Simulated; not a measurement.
## Eu in Fm-3m, not its usual structure: which magnetic order is lowest

Wanted: the moments of Eu in Fm-3m, not its usual structure and the energy of each order that was tried.

Program: an electronic-structure code. Level of theory: PBEsol with U = 6 eV on Eu f; plane-wave spin-polarised DFT, collinear, default PAW files, self-consistent single point. Results are calculated unless marked as measured.

This is not the structure that Eu takes at ambient pressure and room temperature (bcc); it is a model or a phase of other conditions.

## Step 1: The starting structure

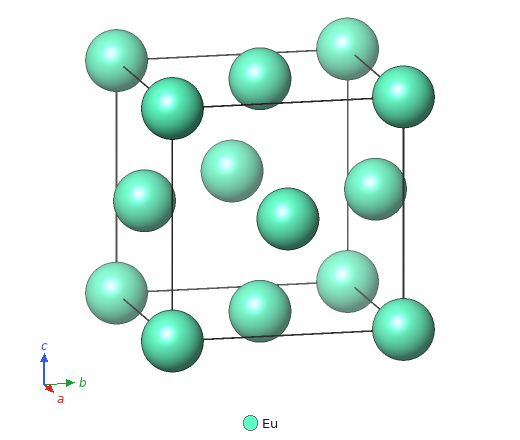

Start, viewed slightly off an axis; europium green. This picture shows the conventional cell, with its axes. Some periodic images of atoms are drawn too.

## Step 2: Order 1, typed as ferro +

A self-consistent run from these starting moments shows which magnetic state they lead to.

All moments start parallel, the simplest order.

input.yaml reads:

```yaml
crystal:
  lattice:
    - [0.0, 2.7893026914, 2.7893026914]
    - [2.7893026914, 0.0, 2.7893026914]
    - [2.7893026914, 2.7893026914, 0.0]
  atoms:
    - { symbol: Eu, position: [0.0, 0.0, 0.0], spin: 7.0 }
magnetization:
  spin_polarized: true
kpoints:
  mp_grid: { grid: [10, 10, 10] }
hamiltonian:
  xc: pbesol
  hubbard: { sites: [{ species: Eu, l: f, u_eff: 6.0 }] }
scf:
  occupations: { method: fermi_dirac, width: 0.05 }
checkpoint:
  write: ground.run
  compress: false
  write_wavefunctions: false
  write_every: 100000
output:
  write_density: true
  write_potential: true
  elf: true
  volumetric_format: npy
```

Command:

```
$ dft run input.yaml --threads 2 --pin off --max-ram 5120MiB --backend cpu --events-out ev --progress --plain --runs-dir out
```

Numbers of over 12 decimals in the logs are rounded to 6 here.

What it wrote:

```text
Eu: projections on atomic orbitals take those of the free atom [Kr 4d10] 4f7 5s2 5p6 5d0 6s2, of charge +0.00 (hamiltonian.pseudopotentials.projection_atoms); the dataset's partial waves leave at most 1.0e-3 of an orbital's norm unspanned inside its sphere
Engine: dft, aarch64-unknown-linux-gnu
Pseudopotentials: kind: paw
Pseudopotential: Eu, paw, valence charge 17, recommended cutoff 420 eV (normal), Eu.paw
Functional definition: PBEsol
  exchange = pbesol_x
  correlation = pbesol_c
Crystal: 1 atoms, lattice volume = 43.403 Å³
Basis set: ecut = 420 eV, 869 PW (Γ)
Bands: 18, of which v1, the nominal top of the filled ones, is band 9 counted from 1 (8 counted from 0)
Symmetry: 48 space group operations
Space group: Fm-3m (ITA 225), of the structure as read, at distance tolerance 3.5e-5 Å
Magnetic group: BNS 225.116 (UNI 1618), of the structure as read, at distance tolerance 3.5e-5 Å
k-points: 47 of 1000
Non-local potential: Eu, projectors of the file, l = 0: 3, l = 1: 2, l = 2: 2, l = 3: 3
PAW form: soft (Blöchl's): semilocal exchange-correlation on the pseudo side does not see the compensation charge
PAW frozen core: Eu, regenerated for the run's functional, and the local potential with it (the file was generated under x = pbe(κ = 0.804, μ = 0.219515), c = pbe(β = 0.066725))
PAW one-centre angular grid: Eu, 590 points (default); XC on 64 Gauss nodes
Initial density: superposition of atomic densities (chi_scale 0.1, normalization cell)
Initial wavefunctions: pseudopotential atomic-orbital guess
Functional: x = pbesol(κ = 0.804, μ = 0.123457), c = pbesol(β = 0.046)
SCF iter   1: F=—  HF=-8662.645859 eV  |F-HF|=—  |Δ(HF+E_count)|=         —  Δρ=6.24e-2 (↑6.24e-2 ↓3.33e-2)  dr2=1.58e0  dr2_m=5.32e-1  M=7.273 μB ∫|m|=7.273 μB  β_m=0.30  ethr=3.10e-3  ⟨swp⟩=5.3  Hψ=7600  notcnv=0  defer=7
preconditioner: auto → Kerker (q_TF=auto, 2.334 Å⁻¹)  [metal: Δε(μ)=0.056 eV  Ē_g=15.141 eV  σ=0.050 eV  W_gap=0.27  n_scr=14 (ndim 8)  ℏωp=21.8 eV  f_vac=0.000  D(μ)=1.60/eV (n_scr^D=14)]
spin=Collinear: Kerker preconditioning applied to the charge; magnetization (m = ρ↑ − ρ↓) channel mixes plain (no charge-response kernel on spin).
SCF iter   2: F=—  HF=-8662.980755 eV  |F-HF|=—  |Δ(HF+E_count)|=   3.35e-1  Δρ=3.67e-2 (↑3.67e-2 ↓2.24e-2)  dr2=5.45e-1  dr2_m=2.19e-1  M=7.340 μB ∫|m|=7.340 μB  β_m=0.45  ethr=3.10e-3  ⟨swp⟩=3.4  Hψ=4101  notcnv=0
SCF iter   3: F=—  HF=-8663.969048 eV  |F-HF|=—  |Δ(HF+E_count)|=   9.88e-1  Δρ=1.83e-2 (↑1.83e-2 ↓8.14e-3)  dr2=1.90e-1  dr2_m=3.70e-2  M=7.443 μB ∫|m|=7.443 μB  β_m=0.63  ethr=3.10e-3  ⟨swp⟩=3.1  Hψ=3704  notcnv=0
SCF iter   4: F=—  HF=-8664.193815 eV  |F-HF|=—  |Δ(HF+E_count)|=   2.25e-1  Δρ=3.73e-3 (↑3.73e-3 ↓3.25e-3)  dr2=1.15e-2  dr2_m=2.20e-3  M=7.506 μB ∫|m|=7.506 μB  β_m=0.69  ethr=1.12e-3  ⟨swp⟩=3.0  Hψ=4143  notcnv=0
SCF iter   5: F=—  HF=-8664.204531 eV  |F-HF|=—  |Δ(HF+E_count)|=   1.07e-2  Δρ=1.27e-3 (↑1.19e-3 ↓1.27e-3)  dr2=3.29e-3  dr2_m=6.69e-5  M=7.497 μB ∫|m|=7.497 μB  β_m=0.84  ethr=6.76e-5  ⟨swp⟩=2.4  Hψ=3309  notcnv=0
SCF iter   6: F=—  HF=-8664.205526 eV  |F-HF|=—  |Δ(HF+E_count)|=   9.95e-4  Δρ=7.84e-4 (↑7.84e-4 ↓2.21e-4)  dr2=2.20e-4  dr2_m=5.39e-5  M=7.504 μB ∫|m|=7.504 μB  β_m=0.92  ethr=1.93e-5  ⟨swp⟩=3.1  Hψ=2863  notcnv=0
SCF iter   7: F=—  HF=-8664.205588 eV  |F-HF|=—  |Δ(HF+E_count)|=   6.21e-5  Δρ=5.13e-5 (↑5.13e-5 ↓5.03e-5)  dr2=2.32e-6  dr2_m=5.17e-7  M=7.507 μB ∫|m|=7.507 μB  β_m=0.96  ethr=1.29e-6  ⟨swp⟩=2.0  Hψ=2971  notcnv=0
Initial density: handed on by an earlier stage of this run
iter 1 solved again at ethr=1.43e-8 eV; its pass at ethr=5.88e-6 eV (dr2=2.43e-6 eV) is discarded
SCF iter   1: F=—  HF=-8664.205592 eV  |F-HF|=—  |Δ(HF+E_count)|=         —  Δρ=9.37e-5 (↑9.37e-5 ↓4.93e-5)  dr2=3.60e-6  dr2_m=1.24e-6  M=7.507 μB ∫|m|=7.507 μB  ethr=1.43e-8  ⟨swp⟩=2.6  Hψ=13792  notcnv=0
iteration 1: the SCF starts in the orbital order of the open f shells that the search before it chose, by its bands or by converging an SCF in each of two, with that order's moments; no other order was found more than 0.2 meV higher (one found slightly lower counts as degenerate)
preconditioner: auto → Kerker (q_TF=auto, 2.334 Å⁻¹)  [metal: Δε(μ)=0.044 eV  Ē_g=14.425 eV  σ=0.050 eV  W_gap=0.21  n_scr=14 (ndim 8)  ℏωp=21.8 eV  f_vac=0.000  D(μ)=1.09/eV (n_scr^D=8)]
spin=Collinear: Kerker preconditioning applied to the charge; magnetization (m = ρ↑ − ρ↓) channel mixes plain (no charge-response kernel on spin).
SCF iter   2: F=—  HF=-8664.205600 eV  |F-HF|=—  |Δ(HF+E_count)|=   8.32e-6  Δρ=1.04e-4 (↑1.04e-4 ↓2.79e-5)  dr2=5.54e-6  dr2_m=7.95e-7  M=7.509 μB ∫|m|=7.509 μB  β_m=0.30  ethr=1.43e-8  ⟨swp⟩=2.0  Hψ=2507  notcnv=0
SCF iter   3: F=—  HF=-8664.205598 eV  |F-HF|=—  |Δ(HF+E_count)|=   2.37e-6  Δρ=2.53e-5 (↑2.53e-5 ↓1.89e-5)  dr2=5.65e-7  dr2_m=6.74e-8  M=7.509 μB ∫|m|=7.509 μB  β_m=0.34  ethr=1.43e-8  ⟨swp⟩=2.4  Hψ=2348  notcnv=0
SCF iter   4: F=-8664.205598 eV  HF=-8664.205598 eV  |F-HF|=1.77e-7  |Δ(HF+E_count)|=   6.12e-8  Δρ=1.29e-5 (↑1.03e-5 ↓1.29e-5)  dr2=4.47e-8  dr2_m=4.70e-8  M=7.509 μB ∫|m|=7.509 μB  ethr=5.88e-10  ⟨swp⟩=1.9  Hψ=5079  notcnv=0
SCF 1 converged in 4 iterations: F = -8664.205598 eV  dr2 = 4.47e-8
  greatest PAW one-centre occupation: 1.002 electrons in one spin orbital (limit 2), on the Eu atom at site 0 (counted from 0), in its partial waves of l = 0
SCF converged after 11 iterations (7 of them in the search for the orbital order of the open f shells)
Magnetization: 7.5089 μB (12.2544 up, 4.7456 down)
Absolute magnetization: 7.5089 μB (∫|ρ↑−ρ↓|, with the PAW one-centre terms)
Spin contamination: 0.0042 ħ² per cell (⟨S²⟩ above its minimum at these occupations)
Per-site moments (μB) at R_I (Å): [(7.242174, 1.627176)]
Free energy (F): -8664.205598 eV
Harris-Foulkes:  -8664.205598 eV  (|F-HF|=1.77e-7)
Internal energy: -8664.196191 eV  (E = F + TS)
E sigma→0 (E₀):  -8664.200894 eV
Entropy (-TS):   -0.009407 eV (-9.407 meV/atom)
Fermi energy:    8.614579 eV
--- Per-component energies (eV) ---
  E_band       = -64.956923
  E_kinetic    = 348.252666
  E_local      = -2197.429900  (includes V_loc(G=0)·N_el)
  E_nonlocal   = 484.845846
  E_hartree    = 875.098551
  E_xc         = -173.315219
  E_vxc        = -198.977199  (∫ρ·V_xc dr)
  E_hubbard    = 0.076411  (on-site DFT+U / exact-exchange correction)
  E_vhub       = -20.778100  (the Hubbard potential's part of the band-sum identity)
  E_paw        = -6292.216205  (= ΣΔE_a)
  E_vpaw       = -231.057929  (= ΣTr[D̂ρ^β])
  E_aug_tail   = -0.000000  (compensation charges beyond the density's cutoff)
  E_ewald      = -1710.095172
  E_core_change = 0.586831  (= ΣΔE_core)
  E_smearing   = -0.009407  (= −TS)
  E_closure    = 0.000000  (closes the sum)
  Σ components = -8664.205598   (vs F -8664.205598, Δ=0.00e0)
--- Band table (eV; the first three rows and the last of 94) ---
  k-point 0 ↑: bands = [... 5 lower, 5.8523, 5.9700, 5.9700, 5.9700, 6.1279, 6.1279, 6.1279, 10.5456, ... 5 higher]
  k-point 1 ↑: bands = [... 5 lower, 5.8647, 5.9634, 5.9803, 5.9803, 6.1101, 6.1101, 6.1284, 10.3182, ... 5 higher]
  k-point 2 ↑: bands = [... 5 lower, 5.8922, 5.9532, 6.0051, 6.0051, 6.0702, 6.0702, 6.1298, 9.8284, ... 5 higher]
  k-point 46 ↓: bands = [... 5 lower, 9.7471, 10.4266, 12.1699, 15.7190, 15.8629, 15.9645, 16.1977, 16.7636, ... 5 higher]
Occupation matrices written to <dir>
```

Run time: 5.1 s. Hardware: 2 threads of Arm Neoverse V2, shared host; peak memory 0.38 GiB.

Site moment by atom:

```
atom  site moment (μB)
 Eu1              7.24
```

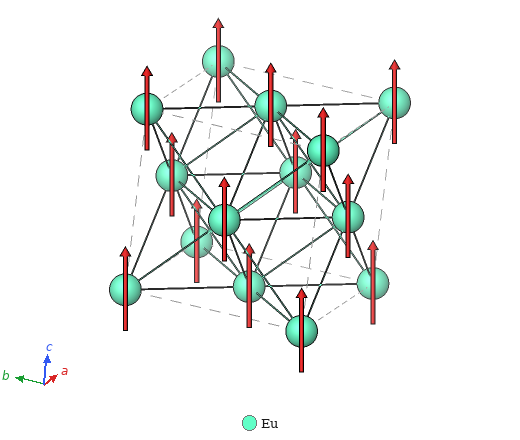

Site moment as arrows, the longest 7.24 μB. Up and down stand for the sign. Arrows give size and sign along the axis of quantisation, drawn up and down the page. Some periodic images of atoms are drawn too.

The run ends ferromagnetic, with moments up to 7.24 μB.

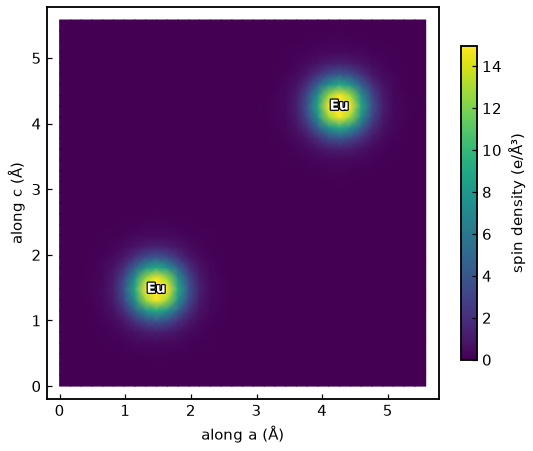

Spin density in the ac plane of the conventional cell at fractional y = 0.000, with atoms of Eu within 0.2 Å of it. The map starts off the cell's origin, so that atoms lie inside it.

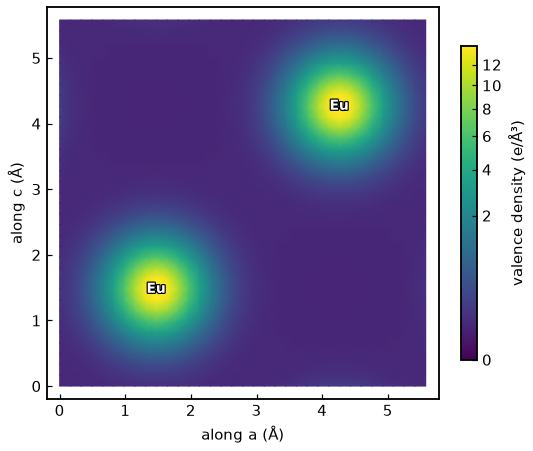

Valence density in the ac plane of the conventional cell at fractional y = 0.000, with atoms of Eu within 0.2 Å of it. It is the smooth field of the valence electrons, not physical close to the nuclei. The map starts off the cell's origin, so that atoms lie inside it. The colour scale is stretched toward low values.

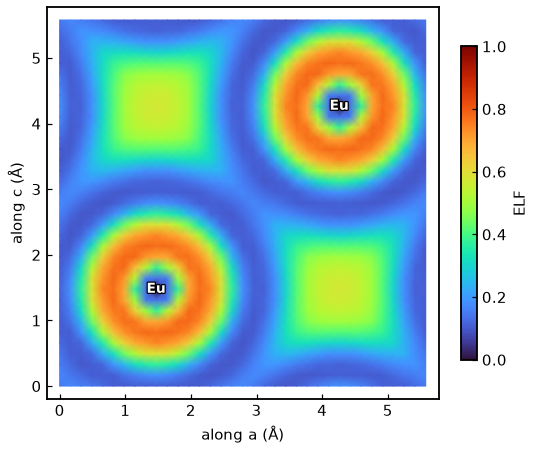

ELF in the ac plane of the conventional cell at fractional y = 0.000, with atoms of Eu within 0.2 Å of it. It is the smooth field of the valence electrons, not physical close to the nuclei. The map starts off the cell's origin, so that atoms lie inside it.

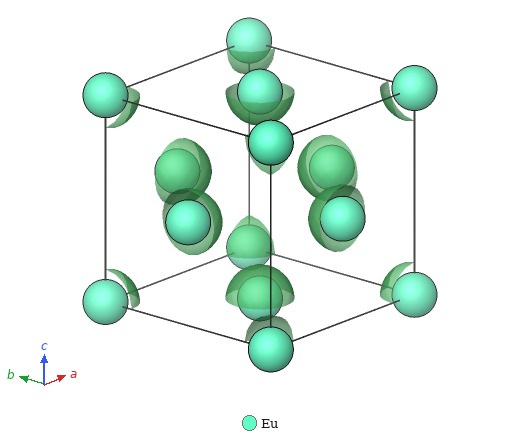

Surface of ELF = 0.7.

## Step 3: Start 2: antiferro q=(0,0,1/2) +−

Wavevectors q are in fractions of the reciprocal vectors of the first cell as typed.

Now an order with opposed moments, at the same cutoff and smearing.

The cell is doubled to 2 atoms to hold this order.

input.yaml, the sections that differ from step 2:

```yaml
crystal:
  lattice:
    - [0.0, 2.7893026914, 2.7893026914]
    - [2.7893026914, 0.0, 2.7893026914]
    - [5.5786053828, 5.5786053828, 0.0]
  atoms:
    - { symbol: Eu, position: [0.0, 0.0, 0.0], spin: 7.0 }
    - { symbol: Eu, position: [0.0, 0.0, 0.5], spin: -7.0 }
kpoints:
  mp_grid: { grid: [10, 10, 5] }
# magnetization, hamiltonian, scf, checkpoint: as in step 2
# output: removed
```

What it wrote:

```text
[...]
band count auto-derived: 30 (N_el = 34.0; filled up to band 17; 29 by the electrons, moments and atoms)
[...]
Crystal: 2 atoms, lattice volume = 86.805 Å³
Basis set: ecut = 420 eV, 1731 PW (Γ)
Bands: 31, of which v1, the nominal top of the filled ones, is band 17 counted from 1 (16 counted from 0)
Symmetry: 12 space group operations
[...]
k-points: 58 of 500
[...]
Starting magnetic order: antiferromagnet; a translation exchanges its spin sublattices: spin-degenerate at every k-point
[...]
SCF iter   1: F=—  HF=-17325.181410 eV  |F-HF|=—  |Δ(HF+E_count)|=         —  Δρ=5.09e-2 (↑5.09e-2 ↓5.09e-2)  dr2=3.32e0  dr2_m=1.09e0  M=0.000 μB ∫|m|=14.151 μB  β_m=0.30  ethr=3.10e-3  ⟨swp⟩=4.9  Hψ=13493  notcnv=0  defer=49
[...]
SCF iter   7: F=-17328.369349 eV  HF=-17328.369349 eV  |F-HF|=1.38e-8  |Δ(HF+E_count)|=   1.59e-7  Δρ=3.08e-6 (↑2.27e-6 ↓3.08e-6)  dr2=8.51e-9  dr2_m=4.27e-9  M=-0.000 μB ∫|m|=14.632 μB  ethr=1.27e-10  ⟨swp⟩=4.3  Hψ=11301  notcnv=0
SCF 1 converged in 7 iterations: F = -17328.369349 eV  dr2 = 8.51e-9
[...]
SCF converged after 14 iterations (7 of them in the search for the orbital order of the open f shells)
Magnetization: -0.0000 μB (17.0000 up, 17.0000 down)
Absolute magnetization: 14.6321 μB (∫|ρ↑−ρ↓|, with the PAW one-centre terms)
[...]
Per-site moments (μB) at R_I (Å): [(7.131445, 1.627176), (-7.131454, 1.627176)]
Free energy (F): -17328.369349 eV
[...]
Internal energy: -17328.352149 eV  (E = F + TS)
E sigma→0 (E₀):  -17328.360749 eV
Entropy (-TS):   -0.017200 eV (-8.600 meV/atom)
Fermi energy:    8.679564 eV
[...]
--- Band table (eV; the first three rows and the last of 116) ---
  k-point 0 ↑: bands = [... 13 lower, 6.0714, 6.0714, 6.1364, 7.3748, 9.6650, 10.5703, 10.5703, 11.0828, ... 10 higher]
  k-point 1 ↑: bands = [... 13 lower, 6.0702, 6.0702, 6.1364, 7.1201, 9.6222, 10.6322, 10.6322, 10.8419, ... 10 higher]
  k-point 2 ↑: bands = [... 13 lower, 6.0682, 6.0682, 6.1364, 6.4663, 9.7252, 10.3814, 10.7447, 10.7447, ... 10 higher]
  k-point 57 ↓: bands = [... 13 lower, 6.0724, 6.1070, 8.2871, 8.6339, 9.1903, 9.2505, 9.3356, 10.0756, ... 10 higher]
Occupation matrices written to <dir>
```

Elapsed: 20 s, on 2 threads; peak memory 0.58 GiB; 39 s of CPU time.

Site moment by atom:

```
atom  site moment (μB)
 Eu1              7.13
 Eu2             -7.13
```

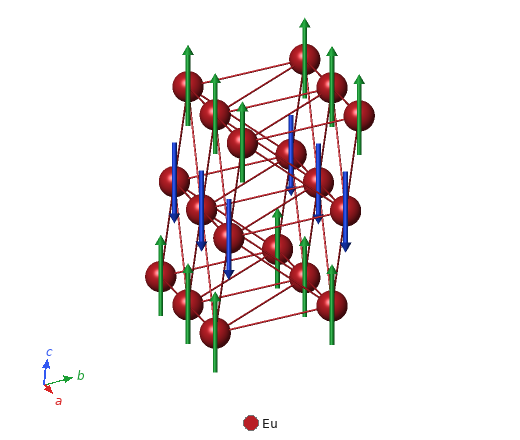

Site moment as arrows, the longest 7.13 μB. Up and down stand for the sign. Arrows give size and sign along the axis of quantisation, drawn up and down the page. The two directions have two colours. 2×1×1 cells are drawn. Some periodic images of atoms are drawn too.

The run ends antiferromagnetic, with moments up to 7.13 μB, 20.9 meV an atom above the first run in free energy.

## Step 4: Start 3: antiferro q=(0,1/2,1/2) +−

The density is converged from the given moments; the state reached depends on that start.

This order needs a doubled cell of 2 atoms.

This run holds the same structure in another cell (b 3.945 → 7.889 Å, c 7.889 → 6.832 Å, α 60.0 → 30.0°, β 60.0 → 54.7°).

input.yaml, the sections that differ from step 3:

```yaml
crystal:
  lattice:
    - [0.0, 2.7893026914, 2.7893026914]
    - [5.5786053828, 0.0, 5.5786053828]
    - [5.5786053828, 2.7893026914, 2.7893026914]
  atoms:
    - { symbol: Eu, position: [0.0, 0.0, 0.0], spin: 7.0 }
    - { symbol: Eu, position: [0.0, 0.5, 0.0], spin: -7.0 }
kpoints:
  mp_grid: { grid: [10, 5, 10] }
# magnetization, hamiltonian, scf, checkpoint: as in step 3
```

What it wrote:

```text
[...]
Crystal: 2 atoms, lattice volume = 86.805 Å³
Basis set: ecut = 420 eV, 1715 PW (Γ)
Bands: 31, of which v1, the nominal top of the filled ones, is band 17 counted from 1 (16 counted from 0)
Symmetry: 16 space group operations
[...]
k-points: 63 of 500
[...]
k-point 0 ↑: bands = [... 13 lower, 6.0764, 6.0813, 6.0813, 7.6382, 8.5387, 10.9405, 11.0074, 11.0074, ... 10 higher]
  k-point 1 ↑: bands = [... 13 lower, 6.0687, 6.0729, 6.0819, 7.7524, 8.6522, 10.5891, 10.8323, 11.1062, ... 10 higher]
  k-point 2 ↑: bands = [... 13 lower, 6.0646, 6.0695, 6.0864, 7.9843, 8.8852, 10.0099, 10.3757, 11.2465, ... 10 higher]
  k-point 62 ↓: bands = [... 13 lower, 6.0756, 6.1234, 8.2733, 8.6593, 9.1817, 9.1817, 9.8983, 9.8983, ... 10 higher]
Occupation matrices written to <dir>
[key lines of the parts left out:]
SCF converged after 11 iterations (7 of them in the search for the orbital order of the open f shells)
Magnetization: 0.0000 μB (17.0000 up, 17.0000 down)
Free energy (F): -17328.331739 eV
Fermi energy:    8.684881 eV
```

It took 18 s on 2 threads; peak memory 0.61 GiB.

Site moment by atom:

```
atom  site moment (μB)
 Eu1              7.06
 Eu2             -7.06
```

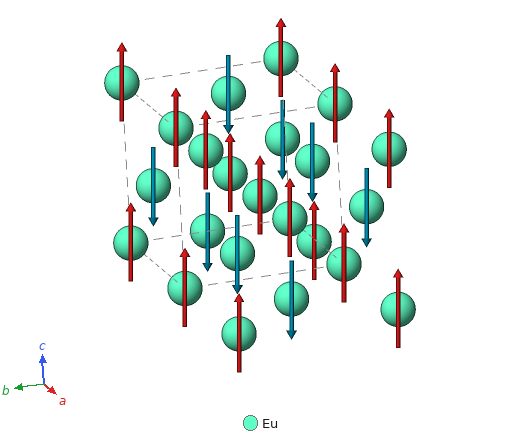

Site moment as arrows, the longest 7.06 μB. Up and down stand for the sign. Arrows give size and sign along the axis of quantisation, drawn up and down the page. The two directions have two colours. 2×1×1 conventional cells are drawn. Some periodic images of atoms are drawn too.

The run ends antiferromagnetic, with moments up to 7.06 μB, 39.7 meV an atom above the first run in free energy.

## Step 5: Ranking

Lowest of the starts tried; no proof of the ground state. Ranking, by row:

```
               typed order        final state  order kept  energy over the lowest (meV an atom)  energy (meV a magnetic atom)  largest moment (μB)  net moment (μB a cell)  atoms
                   ferro +      ferromagnetic         yes                                     0                             0                7.242                   7.509      1
  antiferro q=(0,0,1/2) +-  antiferromagnetic         yes                                 20.92                         20.92                7.131                       0      2
antiferro q=(0,1/2,1/2) +-  antiferromagnetic         yes                                 39.73                         39.73                7.057                       0      2
```

## Step 6: Check by the couplings

Couplings from a run on the lowest state (constrained moments), the nearest shells, then any above a tenth of the largest J:

```
 pair  distance (Å)  mean J (meV)  range within the shell (meV)
Eu–Eu          3.94          4.27                             0
Eu–Eu          5.58        -0.304                             0
Eu–Eu          6.83        -0.478                             0
Eu–Eu          7.89        -0.544                             0
Eu–Eu          8.82        0.0900                             0
Eu–Eu          9.66        -0.104                             0
Eu–Eu         10.44        -0.105                             0
```

With E = −Σ J e·e over ordered pairs, summed pair by pair out to 11.16 Å, the orders cost (meV a magnetic atom):

```
               typed order  self-consistent  from the couplings
                   ferro +              0.0                 0.0
  antiferro q=(0,0,1/2) +-             20.9                31.5
antiferro q=(0,1/2,1/2) +-             39.7                49.1
```

## Step 7: Summary of results

```json
{
 "lowest state found": "ferromagnetic (typed ferro +)",
 "largest site moment in that state": "7.24 μB",
 "net moment a cell in that state": "7.51 μB",
 "next state": "antiferromagnetic, 20.9 meV a magnetic atom higher"
}
```

In words: Of the runs that finished, the ferromagnetic state from the start «ferro +» lies lowest, with moments up to 7.24 μB, 21 meV a magnetic atom below the next, an antiferromagnetic state. The moments on Eu change by no more than 3 % between the orders, so they keep their size. A coupling run on the lowest state with moments reads a negative rotation (-14 meV a cell at q = (0.00, 0.14, 0.14) of its cell, a point of a coarse mesh), so another order, collinear or not, may lie lower; for orders in the ranking the self-consistent energies outweigh this reading. The couplings rank the orders as the self-consistent runs do; the largest miss is 10.6 meV, on an order at 20.9 meV.

To bear in mind: Only free energies at a smearing of 0.05 eV are compared; with states at the Fermi level the differences shift at zero width. Only 3 distinct end states were reached, which is no proof of the ground state: further patterns and wavevectors are not in the ranking. The cell is a computed entry of a database, at its computed volume; whether it is the phase that this substance takes at low temperature was not checked, so the results belong to this structure alone. The 4f shell is half filled, so it carries no orbital moment to first order.

[Logs and program files are shortened in this print: banners, set-up blocks, solver, clock and traceback lines can be left out without a mark of their own.]

[Logs are printed without paths, hosts, clocks, repeated set-up lines and the standing remarks that a program may print on its own settings, such as how far it seeks lower states.]

[Hosts, paths, dates, database ids (printed as entryN), source tags and the programs' standing remarks are cut or masked in the printed files.]

[Where a cell is said to come from a database of computed structures, the database is the Materials Project.]
